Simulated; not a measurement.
# Si3N4 (P6_3/m):As_Si, thermodynamic levels from a 126-atom cell, part 2 of 2

Aim: at which Fermi levels does As_Si in Si3N4 (P6_3/m) change its charge? The model is a cell of 126 host atoms with 1 Si taken out and 1 As put in.

Place-levels on PBEsol runs: charge-transition levels and formation energies with image-charge correction and potential alignment at the atomic sites; PAW set soft_1.

So far: Starting point; What was run first.

### Step 3. Levels against the band edges, PBEsol

A charged cell interacts with its images and the background, and its potential has another zero than the host's. place-levels removes the first by a point-charge model, screened by the static dielectric constant since the ions have relaxed around the charge, and the second by comparing potentials at atoms far from the defect.

The host is a run of the defect-free crystal in the same cutoffs, grids and k-points, so that basis and sampling errors cancel in part in the differences. Its band edges come from a run of the primitive cell that searches the zone for them. The host is run in a cell of 42 atoms on a matching mesh. Chemical potentials are energies per atom of Si (diamond) and As (grey arsenic (A7)), run with the same functional and cutoff.

levels.point.yaml reads:

```yaml
host:
  run: host.point.run
  levels_from: { run: edges.point.run }
states: [qm1.point.run, q0_M1.point.run, qp1.point.run]
geometry_from:
  qm1.point.run: qm1.relax.run
  q0_M1.point.run: q0_M1.relax.run
  qp1.point.run: qp1.relax.run
  host.point.run: host.relax.run
chemical_potentials:
  Si:
    energy: -621.49341
    dataset: <sha256 of the dataset>
  As:
    energy: -4813.029612
    dataset: "<sha256 of the dataset>"
epsilon: [4.29, 4.29, 4.37]
static_epsilon: [8.29, 8.29, 8.25]
vertical:
  - { from: qm1.point.run, to: qm1.point_neutral.run }
  - { from: qp1.point.run, to: qp1.point_neutral.run }
```

Run with:

```
$ dft place-levels levels.point.yaml -- --threads 4 --pin off --max-ram 15073MiB
```

Output:

```text
[... repeated set-up lines and file paths are left out, and long positions are rounded to six places ...]
(+1/0) 2.659 eV above the valence edge, 1.528 eV under the conduction edge; not on the lower envelope
(0/-1) 2.346 eV above the valence edge, 1.841 eV under the conduction edge; not on the lower envelope
(+1/-1) 2.502 eV above the valence edge, 1.684 eV under the conduction edge: charges between them are lowest nowhere
formation energy of charge +1: +3.447 eV with the Fermi level at the valence edge
formation energy of charge 0: +6.106 eV with the Fermi level at the valence edge
formation energy of charge -1: +8.452 eV with the Fermi level at the valence edge
vertical -1 to 0: no energy, since no alignment is typed
  the change from vertical[0].from (qm1.point.run) to vertical[0].to (qm1.point_neutral.run): by its potential at epsilon [4.29, 4.29, 4.37] it stands at 0.412 0.502 0.685, with an rms radius of about 2.6 Å (1.8 1.1 1.5 Å across the planes of the cell's [...]
vertical +1 to 0: no energy, since no alignment is typed
  the change from vertical[1].from (qp1.point.run) to vertical[1].to (qp1.point_neutral.run): by its potential at epsilon [4.29, 4.29, 4.37] it stands at 0.365 0.491 0.584, with an rms radius of about 2.9 Å (1.8 1.5 1.7 Å across the planes of the cell's [...]
  edges by pbesol of host.levels_from (edges.point.run), its mesh sampled to repeats of 26.19 Å (the valence edge +0.130 eV and the conduction edge -0.336 eV from those of the host's own run), gap 4.186 eV; the host is sampled to repeats of 26.41 Å
  the defect's cells are sampled to repeats of 26.41 Å, like sampling
  charge +1: -65160.5993 eV with its correction of +0.281 eV, at epsilon [8.29, 8.29, 8.25], aligned at sites: +0.0623 eV, mean over 89 atomic sites at or beyond 4.37 Å from the defect at [0.3528, 0.4732, 0.5833], with -0.002460 for the charge's moments and [...]
  charge 0: +0.000 eV for its dipole among its images, +0.000 omitted
  charge -1: -65139.3514 eV with its correction of +0.092 eV, at epsilon [8.29, 8.29, 8.25], aligned at sites: +0.1258 eV, mean over 89 atomic sites at or beyond 4.37 Å from the defect at [0.3528, 0.4732, 0.5833], with +0.010450 for the charge's moments and [...]
  of states[2] (qp1.point.run): it parts from the run at its places by a charge that spreads by about 1.7 Å along one vector (1.5 Å or more is wide), by its potential at epsilon [4.29, 4.29, 4.37], taken for that of held ions (one typed too small widens it), [...]
  of states[1] (q0_M1.point.run): stability_check_not_made
  of states[0] (qm1.point.run): the far atoms show a dipole or second moment of the defect's charge, for which the correction takes or leaves out 0.054 eV: further moments aren't read, and the relaxed atoms' own pattern can pass for one, so compare a larger [...]
  of vertical[1].from (qp1.point.run): it parts from the run at its places by a charge that spreads by about 1.7 Å along one vector (1.5 Å or more is wide), by its potential at epsilon [4.29, 4.29, 4.37], taken for that of held ions (one typed too small [...]
```

It took 0.51 s on 4 threads of Arm Neoverse V1, shared host.

Levels between the charges placed, in eV above the valence top:

|  | gap (eV) | (+1/0) | (0/−1) |
| --- | --- | --- | --- |
| PBEsol | 4.19 | 2.66 | 2.35 |

Corrections by state:

```csv
charge,moment (μB),image terms and alignment (eV),band filling (eV),ε used,"over the lowest of its charge, as the program ranks them, band filling apart (eV)"
+1,0.0,0.281,-,"principal values (8.25, 8.29, 8.29)",0.000
0,1.0,0.000,-,-,0.000
−1,0.0,0.092,-,"principal values (8.25, 8.29, 8.29)",0.000
```

The charged structures listed were also run neutral, and place-levels reads from each pair, by the potential or the spins, how wide the charge is by which they differ; that can be the carrier of either run.

```
charge  rms radius (Å)  spread where it is widest against the cell (Å)  wide from (Å)  reading
    +1             2.9                                            1.69           1.51     wide
    −1             2.6                                            1.49           1.51   narrow
```

The neutral runs of these pairs need not share the spin of the lowest neutral state, and very wide values only mean spread over the cell.

From the program's caveats on the states, each cut to its opening words:

- charge +1: it parts from the run at its places by a charge that spreads by about 1.7 Å along one vector (1.5 Å or more is wide), by its potential at epsilon [4.29, 4.29, [...]
- charge 0 (1 μB): flagged: stability check not made
- charge −1: the far atoms show a dipole or second moment of the defect's charge, for which the correction takes or leaves out 0.054 eV: further moments aren't read, and [...]

The host's formation energy from the elements is -1.218 eV per atom; it sets how far the chemical potentials can move.

Limit set by the element alone; other compounds of these elements are not counted. Chemical potentials from the elements' reference states: N 0.00 eV, Si -2.84 eV, As 0.00 eV. Formation energy by charge state (N-rich; gap 4.19 eV):

| charge | at valence top (eV) | at conduction bottom (eV) | correction included (eV) |
| --- | --- | --- | --- |
| +1 | 0.61 | 4.79 | 0.28 |
| 0 | 3.26 | 3.26 | 0.00 |
| −1 | 5.61 | 1.42 | 0.09 |

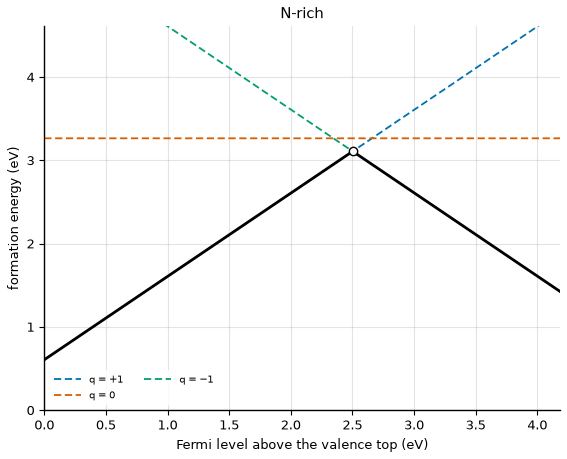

Formation energy against Fermi level; the thick line follows the lowest charge state and circles mark the transition levels.

Limit set by the element alone; other compounds of these elements are not counted. Chemical potentials from the elements' reference states: Si 0.00 eV, N -2.13 eV, As 0.00 eV. Formation energies (Si-rich), with the Fermi level at the valence top and at the conduction bottom (gap 4.19 eV):

```csv
charge,at valence top (eV),at conduction bottom (eV),correction included (eV)
+1,3.45,7.63,0.28
0,6.11,6.11,0.00
−1,8.45,4.27,0.09
```

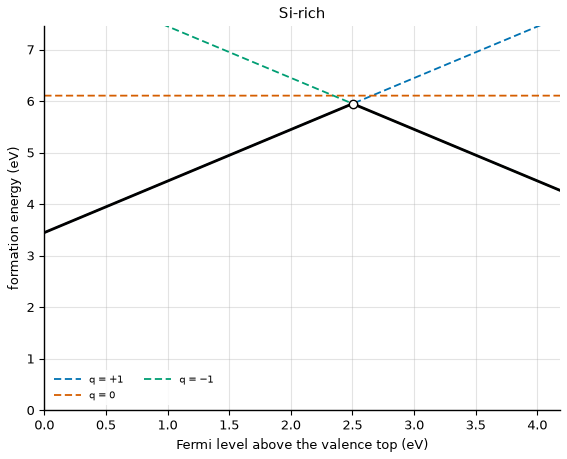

Formation energy against Fermi level; the thick line follows the lowest charge state and circles mark the transition levels.

Charge transition levels, in eV, zero at the valence-band top of the host:

```
       conduction bottom  valence top
As_Si               4.19         0.00
```

|  | level | energy (eV) |
| --- | --- | --- |
| As_Si | (+1/−1) | 2.50 |

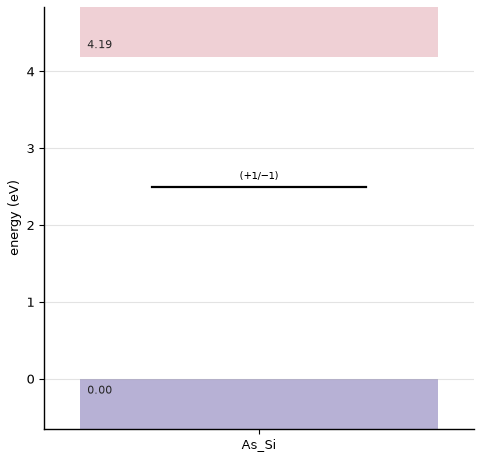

Charge transition levels. Shaded: valence and conduction bands.

### Step 4. The same at the relaxations' own k-points

The relaxations' own energies give the levels at their sampling, for comparison.

levels.relax_mesh.yaml reads:

```yaml
host:
  run: host.relax.run
  levels_from: { run: edges.relax.run }
states: [qm1.relax.run, q0_M1.relax.run, qp1.relax.run]
chemical_potentials:
  Si:
    energy: -621.49341
    dataset: <sha256 of the dataset>
  As:
    energy: -4813.029612
    dataset: "<sha256 of the dataset>"
```

Run with:

```
$ dft place-levels levels.relax_mesh.yaml -- --threads 4 --pin off --max-ram 15073MiB
```

Output:

```text
[...]
formation energy of charge +1: +3.448 eV with the Fermi level at the valence edge
formation energy of charge 0: +6.105 eV with the Fermi level at the valence edge
formation energy of charge -1: +8.451 eV with the Fermi level at the valence edge
  edges by pbesol of host.levels_from (edges.relax.run), its mesh sampled to repeats of 26.19 Å (the valence edge +0.231 eV and the conduction edge -0.359 eV from those of the host's own run), gap 4.186 eV; the host is sampled to repeats of 15.83 Å
[... the lines on each state left out ...]
```

Wall time 0.19 s (4 threads).

Levels between neighbouring charges, in eV above the valence top:

```csv
,gap (eV),(+1/0),(0/−1)
"one point at (¼, ¼, ¼)",4.19,2.66,2.35
a 2×2×2 shifted mesh,4.19,2.66,2.35
```

Going from one point at (¼, ¼, ¼) to a 2×2×2 shifted mesh moves the levels that carry no band-filling term by up to 0.00 eV and formation energies against the elements by up to 0.00 eV.

### Step 5. Results

| Item | Value |
| --- | --- |
| gap of the host | 4.19 eV (PBEsol) |
| level (plus 1/0) | 2.66 eV above the valence top, not a change between lowest states |
| level (0/minus 1) | 2.35 eV above the valence top, not a change between lowest states |
| level (plus 1/minus 1) | 2.50 eV above the valence top |
| lowest of the charges placed, just above the valence top (0.02 eV) | +1 |
| lowest of the charges placed, just below the conduction bottom (0.02 eV) | −1 |
| lowest formation energy at mid-gap of the charges run, N-rich | 2.70 eV |
| lowest formation energy at mid-gap of the charges run, Si-rich | 5.54 eV |

**Reading.** Of the charges placed (−1, 0 and +1), the lowest changes at 2.50 eV (+1/−1) above the valence top, in a gap of 4.19 eV. (+1/−1) passes over charge 0, which lies 0.16 eV above the two there; a lower structure or spin state of it, if missed, would change that. Charges above +1 and below −1 were not placed, so these runs say nothing of levels that involve them. States placed: +1 at 0 μB; 0 at 1 μB; −1 at 0 μB. Other spin states or structures, where not listed, weren't placed. As is taken at its element; compounds, which aren't counted here, bound the chemical potentials and would shift these formation energies. Going from one point at (¼, ¼, ¼) to a 2×2×2 shifted mesh moves the levels that carry no band-filling term by up to 0.00 eV and formation energies against the elements by up to 0.00 eV. Limits: the images are only 8.7 Å apart; PBEsol makes the gap too small and tends to spread out bound carriers; where a gas molecule sets a chemical potential or the host's formation energy, its binding is uncorrected.

[Logs are printed without paths, hosts, clocks, repeated set-up lines and the standing remarks that a program may print on its own settings, such as how far it seeks lower states.]

[Hosts, paths, dates, database ids (printed as entryN), source tags and the programs' standing remarks are cut or masked in the printed files.]

[Where a table of states has a column of steps, it counts the stored structures, which are thinned; the runs took as many ionic steps or more.]

[A defect's name tells the site on which it was built; relaxed atoms can leave that site.]

[For some hosts the program warned that the k-mesh of the response run may be too coarse for force constants and the static dielectric constant; such warnings are not shown here.]
